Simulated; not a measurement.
## Geometry relaxation of MgH18C2S2N2O12 (part 1 of 3)

The run: geometry relaxation of MgH18C2S2N2O12 (P-1, 37 atoms in the cell). Method and program: DFT PBE+D3(BJ), scalar-relativistic, plane waves, PAW, no spin polarisation.

The structure derives from an entry of the Crystallography Open Database.

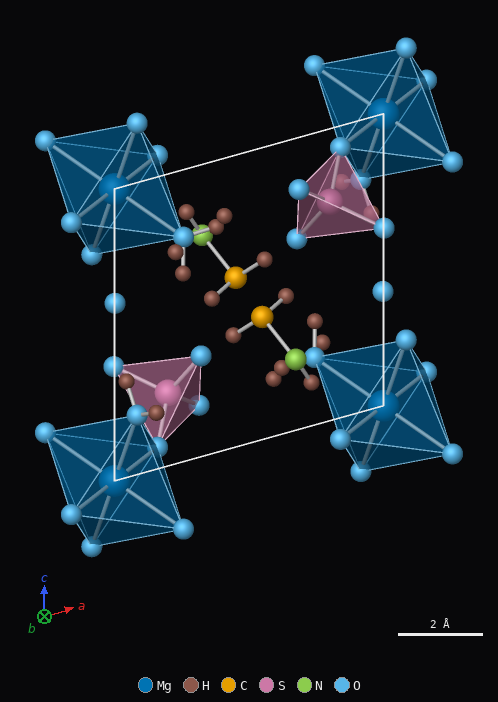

The starting structure (polyhedral view of the cell of the calculation, along the b axis; polyhedra are completed across the faces of the cell).

**Input**
```yaml
crystal:
  lattice:
    - [6.7847, 0.0, 0.0]
    - [1.2810197256, 6.9551122832, 0.0]
    - [2.1862676136, 1.5091404064, 6.7153317152]
  atoms:
    - { symbol: Mg, position: [0.0, 0.5, 0.0] }
    - { symbol: H, position: [0.7323, 0.1054, 0.1482] }
    - { symbol: H, position: [0.2677, 0.8946, 0.8518] }
    - { symbol: H, position: [0.5915, 0.9564, 0.1974] }
    - { symbol: H, position: [0.4085, 0.0436, 0.8026] }
    - { symbol: H, position: [0.7726, 0.9145, 0.2752] }
    - { symbol: H, position: [0.2274, 0.0855, 0.7248] }
    - { symbol: H, position: [0.4418, 0.1854, 0.3852] }
    - { symbol: H, position: [0.5582, 0.8146, 0.6148] }
    - { symbol: H, position: [0.6378, 0.1406, 0.4691] }
    - { symbol: H, position: [0.3622, 0.8594, 0.5309] }
    - { symbol: H, position: [0.045, 0.262, 0.329] }
    - { symbol: H, position: [0.955, 0.738, 0.671] }
    - { symbol: H, position: [0.156, 0.145, 0.193] }
    - { symbol: H, position: [0.844, 0.855, 0.807] }
    - { symbol: H, position: [0.378, 0.444, 0.773] }
    - { symbol: H, position: [0.622, 0.556, 0.227] }
    - { symbol: H, position: [0.255, 0.458, 0.645] }
    - { symbol: H, position: [0.745, 0.542, 0.355] }
    - { symbol: C, position: [0.5492, 0.0834, 0.4201] }
    - { symbol: C, position: [0.4508, 0.9166, 0.5799] }
    - { symbol: S, position: [0.1988, 0.72309, 0.25068] }
    - { symbol: S, position: [0.8012, 0.27691, 0.74932] }
    - { symbol: "N", position: [0.6738, 0.0074, 0.2425] }
    - { symbol: "N", position: [0.3262, 0.9926, 0.7575] }
    - { symbol: O, position: [0.0843, 0.2584, 0.2036] }
    - { symbol: O, position: [0.9157, 0.7416, 0.7964] }
    - { symbol: O, position: [0.2566, 0.4397, 0.7689] }
    - { symbol: O, position: [0.7434, 0.5603, 0.2311] }
    - { symbol: O, position: [0.322, 0.5558, 0.3453] }
    - { symbol: O, position: [0.678, 0.4442, 0.6547] }
    - { symbol: O, position: [0.9979, 0.765, 0.3921] }
    - { symbol: O, position: [0.0021, 0.235, 0.6079] }
    - { symbol: O, position: [0.3142, 0.8975, 0.1783] }
    - { symbol: O, position: [0.6858, 0.1025, 0.8217] }
    - { symbol: O, position: [0.1602, 0.6817, 0.0741] }
    - { symbol: O, position: [0.8398, 0.3183, 0.9259] }
basis:
  ecutwfc: 420
kpoints:
  mp_grid: { grid: [4, 4, 4] }
hamiltonian:
  xc: pbe
  dispersion: d3bj
scf:
  occupations: { method: gaussian, width: 0.1 }
output:
  forces: true
  stress: true
  eigenvalues: true
relax:
  adjacent_minimum: "off"
  f_tol: 0.05
  max_steps: 70
  cell: { stress_tol: 0.5 }
```

Command:
```bash
dft run input.yaml --threads 8 --pin off --max-ram 16384MiB --backend cpu --events-out ev --progress --plain --runs-dir out
```

**Log**
```
Engine: dft, aarch64-unknown-linux-gnu
Pseudopotentials: kind: paw
Pseudopotential: Mg, paw, valence charge 10, recommended cutoff 420 eV (normal), Mg.paw
Pseudopotential: H, paw, valence charge 1, recommended cutoff 420 eV (normal), H.paw
Pseudopotential: C, paw, valence charge 4, recommended cutoff 420 eV (normal), C.paw
Pseudopotential: S, paw, valence charge 6, recommended cutoff 420 eV (normal), S.paw
Pseudopotential: N, paw, valence charge 5, recommended cutoff 420 eV (normal), N.paw
Pseudopotential: O, paw, valence charge 6, recommended cutoff 420 eV (normal), O.paw
Functional definition: PBE
  parameter kappa = 0.804
  parameter beta = 0.06672455060314922
  exchange = pbe_x(kappa = kappa, mu = beta*pi^2/3)
  correlation = pbe_c(beta = beta)
Crystal: 37 atoms, lattice volume = 316.885 Å³
Basis set: ecut = 420 eV, 6195 PW (Γ), exchange–correlation on 96×96×100 points (8 copies of the dense FFT grid, shifted against one another)
Bands: 102, of which v1, the nominal top of the filled ones, is band 65 counted from 1 (64 counted from 0)
Symmetry: 2 space group operations
Space group: P-1 (ITA 2), of the structure as read, at distance tolerance 6.8e-5 Å
k-points: 36 of 64
Non-local potential: Mg, projectors of the file, l = 0: 3, l = 1: 2, l = 2: 1
Non-local potential: H, projectors of the file, l = 0: 2, l = 1: 1
Non-local potential: C, projectors of the file, l = 0: 2, l = 1: 2, l = 2: 1
Non-local potential: S, projectors of the file, l = 0: 2, l = 1: 2, l = 2: 2
Non-local potential: N, projectors of the file, l = 0: 2, l = 1: 2, l = 2: 1
Non-local potential: O, projectors of the file, l = 0: 2, l = 1: 2, l = 2: 1
PAW form: soft (Blöchl's): semilocal exchange-correlation on the pseudo side does not see the compensation charge
PAW one-centre angular grid: Mg, 110 points (default); XC on 64 Gauss nodes
PAW one-centre angular grid: H, 110 points (default); XC on 64 Gauss nodes
PAW one-centre angular grid: C, 110 points (default); XC on 64 Gauss nodes
PAW one-centre angular grid: S, 110 points (default); XC on 64 Gauss nodes
PAW one-centre angular grid: N, 110 points (default); XC on 64 Gauss nodes
PAW one-centre angular grid: O, 110 points (default); XC on 64 Gauss nodes
Initial density: superposition of atomic densities (neutral atoms: chi_scale 0, normalization atom), corrected by the library's trained network
Initial wavefunctions: pseudopotential atomic-orbital guess
Functional: x = pbe(κ = 0.804, μ = 0.2195149727645171), c = pbe(β = 0.06672455060314922)
SCF iter   1: F=—  HF=-12093.583772 eV  |F-HF|=—  |Δ(HF+E_count)|=         —  Δρ=4.38e-3  dr2=8.44e-2  ethr=1.77e-3  ⟨swp⟩=5.7  Hψ=17275  notcnv=0  defer=536
preconditioner: auto → Resta (q_TF=auto, 2.352 Å⁻¹)  ε∞=2.5  [insulator: Δε(μ)=5.416 eV  Ē_g=18.780 eV  σ=0.100 eV  W_gap=1.00  n_scr=74 (ndim 8)  ℏωp=23.0 eV  f_vac=0.160  D(μ)=0.00/eV (n_scr^D=0)  ε∞_Penn≈2.5]
SCF iter   2: F=—  HF=-12093.523359 eV  |F-HF|=—  |Δ(HF+E_count)|=   6.04e-2  Δρ=1.92e-3  dr2=1.43e-2  ethr=6.49e-5  ⟨swp⟩=2.0  Hψ=5451  notcnv=0  defer=663
SCF iter   3: F=—  HF=-12093.521517 eV  |F-HF|=—  |Δ(HF+E_count)|=   1.84e-3  Δρ=8.31e-4  dr2=2.74e-3  ethr=1.10e-5  ⟨swp⟩=2.0  Hψ=4626  notcnv=0  defer=663
SCF iter   4: F=—  HF=-12093.520411 eV  |F-HF|=—  |Δ(HF+E_count)|=   1.11e-3  Δρ=3.79e-4  dr2=4.66e-4  ethr=2.11e-6  ⟨swp⟩=2.0  Hψ=4477  notcnv=0  defer=663
SCF iter   5: F=—  HF=-12093.520356 eV  |F-HF|=—  |Δ(HF+E_count)|=   5.54e-5  Δρ=1.30e-4  dr2=5.04e-5  ethr=3.59e-7  ⟨swp⟩=2.0  Hψ=4459  notcnv=0  defer=663
SCF iter   6: F=—  HF=-12093.520166 eV  |F-HF|=—  |Δ(HF+E_count)|=   1.90e-4  Δρ=4.61e-5  dr2=5.59e-6  ethr=3.88e-8  ⟨swp⟩=2.0  Hψ=5419  notcnv=0  defer=1029
SCF iter   7: F=—  HF=-12093.520167 eV  |F-HF|=—  |Δ(HF+E_count)|=   8.93e-7  Δρ=2.11e-5  dr2=9.90e-7  ethr=4.30e-9  ⟨swp⟩=2.0  Hψ=4778  notcnv=0  defer=1074
SCF iter   8: F=-12093.520167 eV  HF=-12093.520167 eV  |F-HF|=2.09e-8  |Δ(HF+E_count)|=   4.11e-8  Δρ=6.09e-6  dr2=8.71e-8  ethr=7.69e-11  ⟨swp⟩=13.4  Hψ=25374  notcnv=0
SCF 1 converged in 8 iterations: F = -12093.520167 eV  dr2 = 8.71e-8
  greatest PAW one-centre occupation: 1.000 electrons in one spin orbital (limit 2), on the Mg atom at site 0 (counted from 0), in its partial waves of l = 0
relax step   1: F+E_penalty+E_count = -12093.52016669 eV  Δ(F+E_penalty+E_count) = +0.000e0 eV  max|allowed force component| = 1.047e1 eV/Å  Δτ_max = 0.0000 Å  P = +23.807 GPa  Ω = 316.885 Å³  (8 SCF iters, dr2 threshold 1.00e-7 eV, accepted)
Crystal: 37 atoms, lattice volume = 314.649 Å³
Basis set: ecut = 420 eV, 6149 PW (Γ), exchange–correlation on 96×96×100 points (8 copies of the dense FFT grid, shifted against one another)
Initial density: handed on by an earlier stage of this run
Initial wavefunctions: those handed on with the density
iter 1 solved again at ethr=1.96e-3 eV; its pass at ethr=3.10e-3 eV (dr2=2.55e0 eV) is discarded
SCF iter   1: F=—  HF=-12102.143347 eV  |F-HF|=—  |Δ(HF+E_count)|=         —  Δρ=3.87e-2  dr2=2.62e0  ethr=1.96e-3  ⟨swp⟩=4.3  Hψ=17510  notcnv=0  defer=1
preconditioner: auto → Resta (q_TF=auto, 2.355 Å⁻¹)  ε∞=2.7  [insulator: Δε(μ)=5.376 eV  Ē_g=17.933 eV  σ=0.100 eV  W_gap=1.00  n_scr=74 (ndim 8)  ℏωp=23.1 eV  f_vac=0.138  D(μ)=0.00/eV (n_scr^D=0)  ε∞_Penn≈2.7]
SCF iter   2: F=—  HF=-12101.561047 eV  |F-HF|=—  |Δ(HF+E_count)|=   5.82e-1  Δρ=1.33e-2  dr2=2.28e-1  ethr=1.96e-3  ⟨swp⟩=2.8  Hψ=7049  notcnv=0  defer=125
SCF iter   3: F=—  HF=-12101.556756 eV  |F-HF|=—  |Δ(HF+E_count)|=   4.29e-3  Δρ=5.18e-3  dr2=3.69e-2  ethr=1.75e-4  ⟨swp⟩=2.9  Hψ=5665  notcnv=0  defer=261
SCF iter   4: F=—  HF=-12101.559604 eV  |F-HF|=—  |Δ(HF+E_count)|=   2.85e-3  Δρ=1.06e-3  dr2=3.43e-3  ethr=2.84e-5  ⟨swp⟩=2.0  Hψ=4619  notcnv=0  defer=261
SCF iter   5: F=—  HF=-12101.559752 eV  |F-HF|=—  |Δ(HF+E_count)|=   1.48e-4  Δρ=3.82e-4  dr2=4.81e-4  ethr=2.64e-6  ⟨swp⟩=2.0  Hψ=4600  notcnv=0  defer=279
SCF iter   6: F=—  HF=-12101.559826 eV  |F-HF|=—  |Δ(HF+E_count)|=   7.41e-5  Δρ=1.54e-4  dr2=6.01e-5  ethr=3.70e-7  ⟨swp⟩=2.0  Hψ=4774  notcnv=0  defer=368
SCF iter   7: F=—  HF=-12101.559846 eV  |F-HF|=—  |Δ(HF+E_count)|=   1.94e-5  Δρ=5.70e-5  dr2=7.73e-6  ethr=4.63e-8  ⟨swp⟩=2.0  Hψ=4762  notcnv=0  defer=417
SCF iter   8: F=-12101.559847 eV  HF=-12101.559847 eV  |F-HF|=2.69e-7  |Δ(HF+E_count)|=   1.01e-6  Δρ=1.73e-5  dr2=7.69e-7  ethr=2.85e-9  ⟨swp⟩=13.6  Hψ=22752  notcnv=0
SCF 2 converged in 8 iterations: F = -12101.559847 eV  dr2 = 7.69e-7
[... from here on the iterations of each SCF are left out, up to the last one ...]
relax step   2: F+E_penalty+E_count = -12101.55984684 eV  Δ(F+E_penalty+E_count) = -8.040e0 eV  max|allowed force component| = 1.755e0 eV/Å  Δτ_max = 0.1955 Å  P = +5.986 GPa  Ω = 314.649 Å³  energy of the carried Pulay correction = +1.031e-2 eV  (8 SCF iters, dr2 threshold 3.70e-6 eV, accepted)
Crystal: 37 atoms, lattice volume = 316.213 Å³
Basis set: ecut = 420 eV, 6181 PW (Γ), exchange–correlation on 96×96×100 points (8 copies of the dense FFT grid, shifted against one another)
preconditioner: auto → Resta (q_TF=auto, 2.353 Å⁻¹)  ε∞=2.7  [insulator: Δε(μ)=5.455 eV  Ē_g=17.821 eV  σ=0.100 eV  W_gap=1.00  n_scr=74 (ndim 8)  ℏωp=23.1 eV  f_vac=0.134  D(μ)=0.00/eV (n_scr^D=0)  ε∞_Penn≈2.7]
SCF 3 converged in 7 iterations: F = -12102.039600 eV  dr2 = 1.91e-6
relax step   3: F+E_penalty+E_count = -12102.03960035 eV  Δ(F+E_penalty+E_count) = -4.798e-1 eV  max|allowed force component| = 6.711e-1 eV/Å  Δτ_max = 0.1067 Å  P = +1.181 GPa  Ω = 316.213 Å³  energy of the carried Pulay correction = +3.094e-3 eV  (7 SCF iters, dr2 threshold 3.70e-6 eV, accepted)
Crystal: 37 atoms, lattice volume = 316.744 Å³
preconditioner: auto → Resta (q_TF=auto, 2.352 Å⁻¹)  ε∞=2.7  [insulator: Δε(μ)=5.494 eV  Ē_g=17.832 eV  σ=0.100 eV  W_gap=1.00  n_scr=74 (ndim 8)  ℏωp=23.0 eV  f_vac=0.131  D(μ)=0.00/eV (n_scr^D=0)  ε∞_Penn≈2.7]
SCF 4 converged in 7 iterations: F = -12102.158462 eV  dr2 = 3.37e-7
relax step   4: F+E_penalty+E_count = -12102.15846206 eV  Δ(F+E_penalty+E_count) = -1.189e-1 eV  max|allowed force component| = 6.067e-1 eV/Å  Δτ_max = 0.1500 Å  P = +0.304 GPa  Ω = 316.744 Å³  energy of the carried Pulay correction = +6.508e-4 eV  (7 SCF iters, dr2 threshold 3.70e-6 eV, accepted)
Crystal: 37 atoms, lattice volume = 315.369 Å³
Basis set: ecut = 420 eV, 6163 PW (Γ), exchange–correlation on 96×96×100 points (8 copies of the dense FFT grid, shifted against one another)
preconditioner: auto → Resta (q_TF=auto, 2.354 Å⁻¹)  ε∞=2.7  [insulator: Δε(μ)=5.546 eV  Ē_g=17.832 eV  σ=0.100 eV  W_gap=1.00  n_scr=72 (ndim 8)  ℏωp=23.1 eV  f_vac=0.126  D(μ)=0.00/eV (n_scr^D=0)  ε∞_Penn≈2.7]
SCF 5 converged in 6 iterations: F = -12102.210137 eV  dr2 = 2.11e-6
relax step   5: F+E_penalty+E_count = -12102.21013700 eV  Δ(F+E_penalty+E_count) = -5.167e-2 eV  max|allowed force component| = 3.677e-1 eV/Å  Δτ_max = 0.0541 Å  P = -0.142 GPa  Ω = 315.369 Å³  energy of the carried Pulay correction = +6.981e-3 eV  (6 SCF iters, dr2 threshold 3.70e-6 eV, accepted)
Crystal: 37 atoms, lattice volume = 314.898 Å³
Basis set: ecut = 420 eV, 6151 PW (Γ), exchange–correlation on 96×96×100 points (8 copies of the dense FFT grid, shifted against one another)
preconditioner: auto → Resta (q_TF=auto, 2.354 Å⁻¹)  ε∞=2.7  [insulator: Δε(μ)=5.614 eV  Ē_g=17.876 eV  σ=0.100 eV  W_gap=1.00  n_scr=74 (ndim 8)  ℏωp=23.1 eV  f_vac=0.128  D(μ)=0.00/eV (n_scr^D=0)  ε∞_Penn≈2.7]
SCF 6 converged in 7 iterations: F = -12102.200166 eV  dr2 = 5.48e-7
relax step   6: F+E_penalty+E_count = -12102.20016578 eV  Δ(F+E_penalty+E_count) = +9.971e-3 eV  max|allowed force component| = 4.076e-1 eV/Å  Δτ_max = 0.1031 Å  P = +0.255 GPa  Ω = 314.898 Å³  energy of the carried Pulay correction = +9.159e-3 eV  (7 SCF iters, dr2 threshold 3.70e-6 eV, rejected (line search))
Crystal: 37 atoms, lattice volume = 315.405 Å³
Basis set: ecut = 420 eV, 6155 PW (Γ), exchange–correlation on 96×96×100 points (8 copies of the dense FFT grid, shifted against one another)
preconditioner: auto → Resta (q_TF=auto, 2.354 Å⁻¹)  ε∞=2.7  [insulator: Δε(μ)=5.607 eV  Ē_g=17.853 eV  σ=0.100 eV  W_gap=1.00  n_scr=74 (ndim 8)  ℏωp=23.1 eV  f_vac=0.128  D(μ)=0.00/eV (n_scr^D=0)  ε∞_Penn≈2.7]
SCF 7 converged in 9 iterations: F = -12102.225596 eV  dr2 = 5.98e-9
relax step   7: F+E_penalty+E_count = -12102.22559608 eV  Δ(F+E_penalty+E_count) = -1.546e-2 eV  max|allowed force component| = 1.064e-1 eV/Å  Δτ_max = 0.0414 Å  P = -0.044 GPa  Ω = 315.405 Å³  energy of the carried Pulay correction = +6.816e-3 eV  (9 SCF iters, accepted)
Crystal: 37 atoms, lattice volume = 315.344 Å³
Basis set: ecut = 420 eV, 6153 PW (Γ), exchange–correlation on 96×96×100 points (8 copies of the dense FFT grid, shifted against one another)
preconditioner: auto → Resta (q_TF=auto, 2.354 Å⁻¹)  ε∞=2.7  [insulator: Δε(μ)=5.616 eV  Ē_g=17.848 eV  σ=0.100 eV  W_gap=1.00  n_scr=74 (ndim 8)  ℏωp=23.1 eV  f_vac=0.127  D(μ)=0.00/eV (n_scr^D=0)  ε∞_Penn≈2.7]
SCF 8 converged in 6 iterations: F = -12102.227524 eV  dr2 = 2.93e-7
relax step   8: F+E_penalty+E_count = -12102.22752359 eV  Δ(F+E_penalty+E_count) = -1.928e-3 eV  max|allowed force component| = 8.461e-2 eV/Å  Δτ_max = 0.0183 Å  P = -0.091 GPa  Ω = 315.344 Å³  energy of the carried Pulay correction = +7.098e-3 eV  (6 SCF iters, dr2 threshold 7.07e-7 eV, accepted)
Crystal: 37 atoms, lattice volume = 315.207 Å³
preconditioner: auto → Resta (q_TF=auto, 2.354 Å⁻¹)  ε∞=2.7  [insulator: Δε(μ)=5.622 eV  Ē_g=17.860 eV  σ=0.100 eV  W_gap=1.00  n_scr=74 (ndim 8)  ℏωp=23.1 eV  f_vac=0.127  D(μ)=0.00/eV (n_scr^D=0)  ε∞_Penn≈2.7]
SCF 9 converged in 6 iterations: F = -12102.228929 eV  dr2 = 8.24e-8
relax step   9: F+E_penalty+E_count = -12102.22892910 eV  Δ(F+E_penalty+E_count) = -1.406e-3 eV  max|allowed force component| = 2.183e-2 eV/Å  Δτ_max = 0.0085 Å  P = +0.048 GPa  Ω = 315.207 Å³  energy of the carried Pulay correction = +7.731e-3 eV  (6 SCF iters, dr2 threshold 4.47e-7 eV, accepted)
Initial wavefunctions: pseudopotential atomic-orbital guess (no wavefunctions were taken with the density)
iter 1 solved again at ethr=3.34e-7 eV; its pass at ethr=3.10e-3 eV (dr2=4.35e-4 eV) is discarded
SCF iter   1: F=—  HF=-12102.221691 eV  |F-HF|=—  |Δ(HF+E_count)|=         —  Δρ=9.77e-5  dr2=2.64e-6  ethr=3.34e-7  ⟨swp⟩=3.4  Hψ=28003  notcnv=0
preconditioner: auto → Resta (q_TF=auto, 2.354 Å⁻¹)  ε∞=2.7  [insulator: Δε(μ)=5.620 eV  Ē_g=17.858 eV  σ=0.100 eV  W_gap=1.00  n_scr=74 (ndim 8)  ℏωp=23.1 eV  f_vac=0.127  D(μ)=0.00/eV (n_scr^D=0)  ε∞_Penn≈2.7]
SCF iter   2: F=—  HF=-12102.222031 eV  |F-HF|=—  |Δ(HF+E_count)|=   3.40e-4  Δρ=4.96e-5  dr2=6.99e-7  ethr=2.03e-9  ⟨swp⟩=2.4  Hψ=5996  notcnv=0
SCF iter   3: F=—  HF=-12102.222143 eV  |F-HF|=—  |Δ(HF+E_count)|=   1.12e-4  Δρ=7.54e-6  dr2=9.11e-8  ethr=5.38e-10  ⟨swp⟩=2.0  Hψ=5796  notcnv=0
SCF iter   4: F=-12102.222144 eV  HF=-12102.222144 eV  |F-HF|=7.02e-9  |Δ(HF+E_count)|=   5.38e-7  Δρ=1.04e-6  dr2=2.30e-9  ethr=2.85e-11  ⟨swp⟩=8.7  Hψ=15424  notcnv=0
SCF 10 converged in 4 iterations: F = -12102.222144 eV  dr2 = 2.30e-9
relax step  10: F+E_penalty+E_count = -12102.22214392 eV  Δ(F+E_penalty+E_count) = +6.785e-3 eV  max|allowed force component| = 2.213e-2 eV/Å  Δτ_max = 0.0000 Å  P = -0.008 GPa  Ω = 315.207 Å³  stress off target by 6.70e-2 GPa  SCF on the basis re-selected at this cell (its energy is not comparable with the rows above)  (4 SCF iters)
```

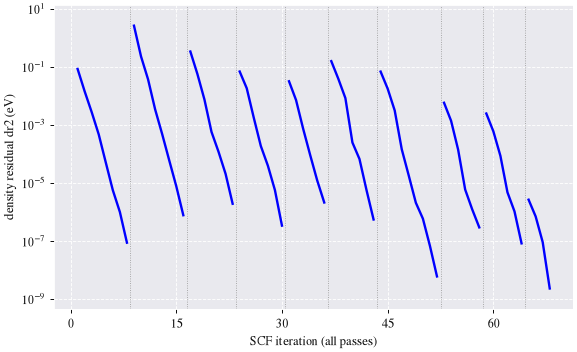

Convergence of the self-consistent field: density residual dr2 against the SCF iteration. The dotted lines part the SCF passes of the relaxation: geometry steps, rejected trials and re-solves on a re-selected basis. The 10 passes take 4 to 9 iterations each, 68 in all.

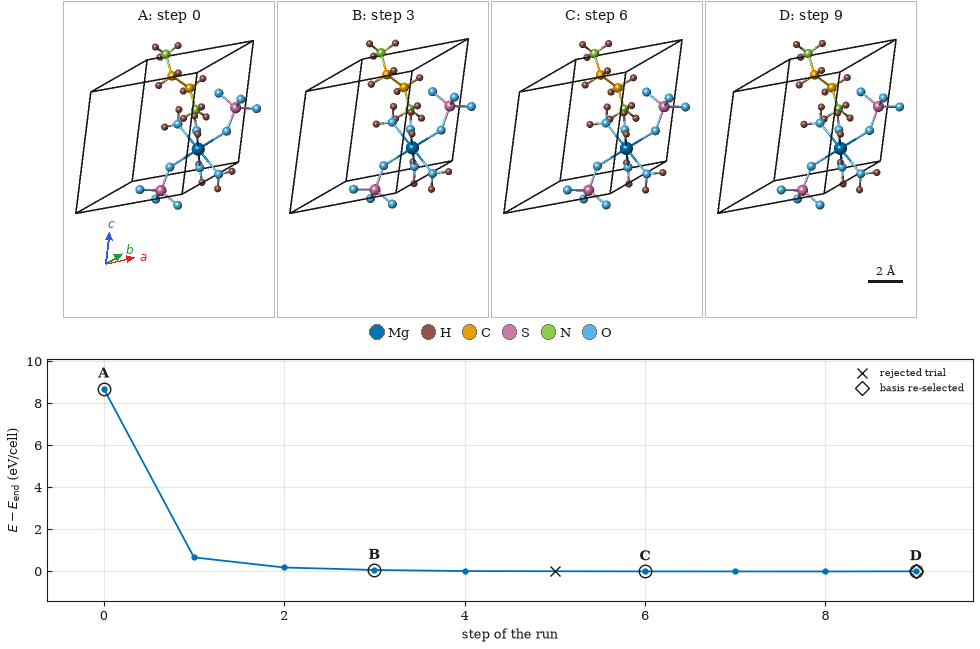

Frames of the relaxation (ball-and-stick view of the cell of the calculation (origin shifted), seen slightly off an axis) above the curves, on which the letters mark them (the first geometry is step 0 here and step 1 in the log).

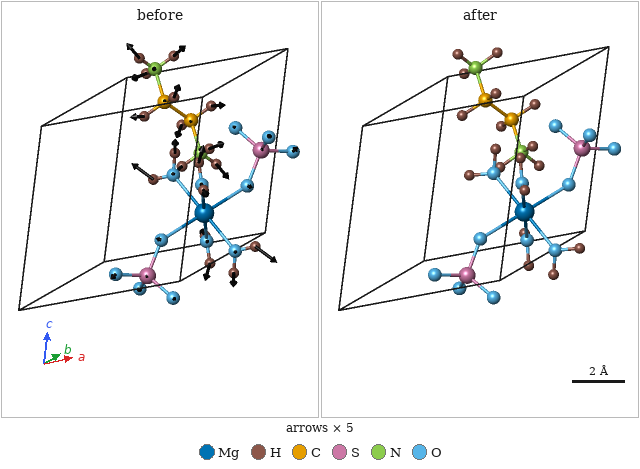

Before (left) and after (right) the relaxation, at one scale (ball-and-stick view of the cell of the calculation (origin shifted), seen slightly off an axis). The black arrows give the displacements (without the part carried along by the change of the cell), magnified 5 times. The largest moves relative to the cell, 0.22 Å, are those of H16 and H17. Largest moves by element: H 0.22 Å, O 0.06 Å, N 0.03 Å, C 0.02 Å, S 0.02 Å. Mg stays in place. Cell: a 6.785 → 6.793 Å (+0.1 %), b 7.072 → 7.060 Å (−0.2 %), c 7.222 → 7.229 Å (+0.1 %), α 74.9° → 74.3°, β 72.4° → 71.8°, γ 79.6° → 79.4°. Volume −0.5 %. Among the contacts that change: H2–N24 0.890 → 1.048 Å, H16–O28 0.839 → 0.992 Å, H4–N24 0.890 → 1.037 Å, H8–C20 0.970 → 1.096 Å. Among the angles that change: Mg1–O28–H16 121.0° → 127.6°, H16–O28–H18 109.2° → 103.0°, Mg1–O26–H12 118.9° → 122.4°. The space group stays P-1 (No. 2). The energy falls by 8.709 eV per cell of the calculation in 8 geometry steps. The largest force component goes from 10 to 0.022 eV/Å. The pressure goes from 23.81 to −0.01 GPa. The line search rejected the trial step at point 5 (counted from 0) and went back. A last SCF at the same geometry on a re-selected plane-wave basis shifts the energy by +6.8 meV per cell of the calculation. (Atoms are counted from 1 in the order of the input.)

```
basis re-selected at this cell: Δ(F+E_penalty+E_count) = +6.785e-3 eV, ΔP = -0.056 GPa vs the last step (what re-selecting the basis moved, of the pressure what is left beyond the Pulay correction that the steps carried, after the strain that the cell walked since its last selection, with what the two solves' SCF thresholds leave and, on support functions, any second-order correction that the steps lacked; it is no measure of the basis error at this ecutwfc). This SCF's stress stands 6.70e-2 GPa from its target on what of the cell is left free (relax.cell.stress_tol is 5.00e-1 GPa) and its largest allowed force component is 2.21e-2 eV/Å (relax.f_tol is 5.00e-2 eV/Å): within both
SCF converged after 4 iterations
Free energy (F): -12102.222144 eV
Harris-Foulkes:  -12102.222144 eV  (|F-HF|=7.02e-9)
Internal energy: -12102.222144 eV  (E = F + TS)
E sigma→0 (E₀):  -12102.222144 eV
Fermi energy:    3.975310 eV
```

The PBE+D3(BJ) cell relaxation behind this (37 atoms in its input) took 2.3 min of wall time on 8 threads of Arm Neoverse V1, with a peak memory of 2.1 GiB. The host was shared with other jobs. The program was a development build.
